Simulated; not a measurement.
# Ba: crystal structure

Barium (Ba) in the cubic space group Im3̄m, a = 4.919 Å. The picture shows the structure after relaxing cell and atoms with PBE with D3(BJ) dispersion.

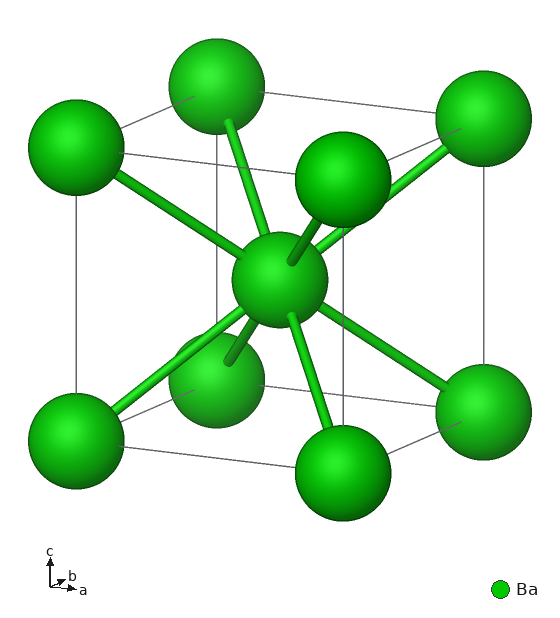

The frame is the conventional cell.

Around each Ba lie eight Ba, at the corners of a regular cube, 4.26 Å away. Six more follow at 4.92 Å.

With 2 formula units in a cell of 119.0 Å³ the density is 3.83 g/cm³.

Run time: 1.8 s on 4 threads of Arm Neoverse V2, shared host (cell relaxation, PBE+D3(BJ), Ba, 1 atom, k-mesh 10×10×10, cutoff 420 eV).
